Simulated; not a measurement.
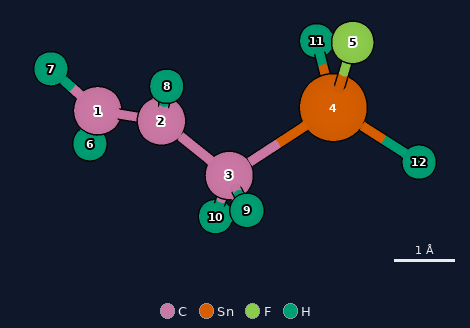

*The input geometry (ball-and-stick view, seen on its broad side; atoms are numbered from 1 in the order of the input). Sticks mark near contacts.*

Bond lengths as drawn: C–C 1.33 to 1.48 Å, C–H 1.08 to 1.09 Å, C–Sn 2.15 Å, F–Sn 1.93 Å and H–Sn 1.70 to 1.71 Å.

# Single-point calculation of C3H7FSn

- system: C3H7FSn, SMILES C=C[CH2][SnH2][F]
- method: RKS r2SCAN0-d4/def2-mTZVPP

The geometry comes from this level: PBE0-D4/def2-TZVP. Figures and captions count atoms from 1; the log counts them from 0 in places.

The input:
```yaml
crystal:
  periodic: [false, false, false]
  atoms:
    - {symbol: C, position_ang: [-1.413363, -1.547368, 0.367198]}
    - {symbol: C, position_ang: [-0.448320, -0.732141, 0.777695]}
    - {symbol: C, position_ang: [0.793280, -0.430586, 0.025321]}
    - {symbol: Sn, position_ang: [0.718973, 1.567942, -0.762539]}
    - {symbol: F, position_ang: [0.539941, 2.655710, 0.824202]}
    - {symbol: H, position_ang: [-1.342382, -2.086526, -0.572735]}
    - {symbol: H, position_ang: [-2.306431, -1.705346, 0.959217]}
    - {symbol: H, position_ang: [-0.566597, -0.211383, 1.725520]}
    - {symbol: H, position_ang: [1.678517, -0.459800, 0.665284]}
    - {symbol: H, position_ang: [0.944847, -1.117570, -0.810591]}
    - {symbol: H, position_ang: [-0.684741, 1.894611, -1.673036]}
    - {symbol: H, position_ang: [2.163176, 2.117355, -1.491338]}
basis:
  gaussian: {orbitals: def2-mTZVPP}
hamiltonian: {xc: {name: r2SCAN0}, dispersion: d4, pseudopotentials: {relativity: none}}
output: {forces: true}
```

Machine: 4 threads of Arm Neoverse V2, 23 GiB of memory available, shared host.

Command:
```bash
dft run in.yaml --threads 4 --pin off --events-out ev --progress --plain --max-ram 10444MiB
```

The program's output:
```
Functional definition: r2SCAN0
  name "r2SCAN0"
  cite "Bursch, Neugebauer, Ehlert & Grimme, J. Chem. Phys. 156, 134105 (2022) doi:10.1063/5.0086040"
  cite "Furness, Kaplan, Ning, Perdew & Sun, J. Phys. Chem. Lett. 11, 8208 (2020) doi:10.1021/acs.jpclett.0c02405"
  cite "Furness, Kaplan, Ning, Perdew & Sun, J. Phys. Chem. Lett. 11, 9248 (2020) doi:10.1021/acs.jpclett.0c03077"
  parent r2scan
  parameter a = 0.25
  parameter k0 = 0.174
  parameter k1 = 0.065
  parameter a1 = 4.9479
  exchange = (1 - a)*r2scan_x(k0 = k0, k1 = k1, a1 = a1) + a*exact_x
  correlation = r2scan_c
1502 factors; integrals over basis functions are off by at most 1.2e-3 eV
mean field evaluation 1: about -11763.8873 eV, gradient 6.5e1 eV
mean field evaluation 2: about -11756.0946 eV, gradient 9.1e1 eV
mean field evaluation 4: about -11772.7649 eV, gradient 4.5e0 eV
mean field evaluation 8: about -11773.0235 eV, gradient 2.8e-1 eV
mean field evaluation 16: about -11773.0237 eV, gradient 1.6e-4 eV
mean field -11773.02367625 eV, -432.6506400600 hartree, gradient 1.8e-5 eV, S^2 0.000000; 0 other end points of the search recorded, 0 dependent functions left out
the calculation of the forces begins
reference -11773.02368954 eV, -432.6506405485 hartree; 28, 28 occupied and 124, 124 virtual orbitals, 1502 factors
Total energy: -11773.09721542 eV, -432.6533425746 hartree
Atom 0 at    -1.413363    -1.547368     0.367198 Å, force     0.039900     0.026514     0.006099 eV/Å
Atom 1 at    -0.448320    -0.732141     0.777695 Å, force    -0.128189    -0.045415     0.034210 eV/Å
Atom 2 at     0.793280    -0.430586     0.025321 Å, force     0.097202    -0.025476    -0.040640 eV/Å
Atom 3 at     0.718973     1.567942    -0.762539 Å, force    -0.004861     0.000754    -0.216126 eV/Å
Atom 4 at     0.539941     2.655710     0.824202 Å, force    -0.013904     0.061477     0.107641 eV/Å
Atom 5 at    -1.342382    -2.086526    -0.572735 Å, force    -0.000794     0.072962     0.120227 eV/Å
Atom 6 at    -2.306431    -1.705346     0.959217 Å, force     0.120915     0.027984    -0.068167 eV/Å
Atom 7 at    -0.566597    -0.211383     1.725520 Å, force     0.013337    -0.065672    -0.105981 eV/Å
Atom 8 at     1.678517    -0.459800     0.665284 Å, force    -0.106201    -0.031750    -0.057380 eV/Å
Atom 9 at     0.944847    -1.117570    -0.810591 Å, force    -0.017849     0.039846     0.111050 eV/Å
Atom 10 at    -0.684741     1.894611    -1.673036 Å, force     0.107416    -0.021451     0.061170 eV/Å
Atom 11 at     2.163176     2.117355    -1.491338 Å, force    -0.106972    -0.039774     0.047898 eV/Å
Dipole moment:     0.116921    -0.404519    -0.425953 e Å
```

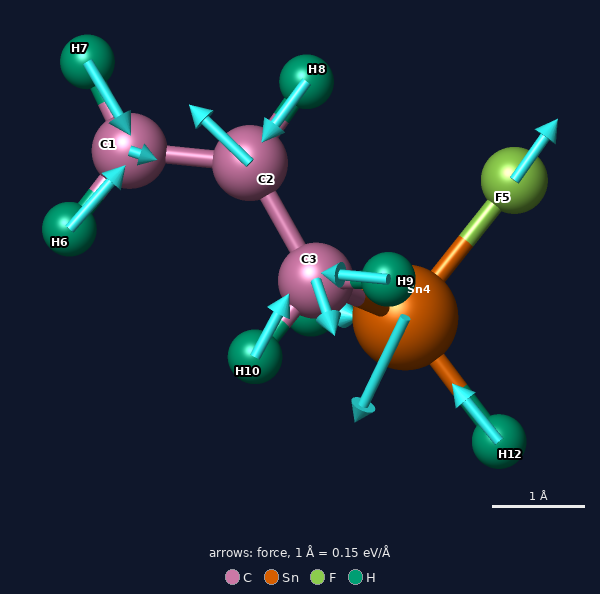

*Forces on the atoms as teal arrows (ball-and-stick view, seen at a tilt; atoms are numbered from 1 in the order of the input).*

The largest act on Sn4 (0.22 eV/Å); H6, H7 (0.14 eV/Å); C2 (0.14 eV/Å); H8, H9, H11 (0.13 eV/Å), among others. The geometry is not a stationary point of this energy.

Key numbers:

```tsv
quantity	value
outcome	converged
total energy	−11773.0972 eV
mean-field energy	−11773.0237 eV
dispersion energy	−0.0735 eV
SCF solution under orbital rotations	stable
largest force (length of the vector)	0.216 eV/Å
dipole moment	2.88 D
wall time	4.3 s (CPU time 16 s)
peak memory	0.42 GiB
```
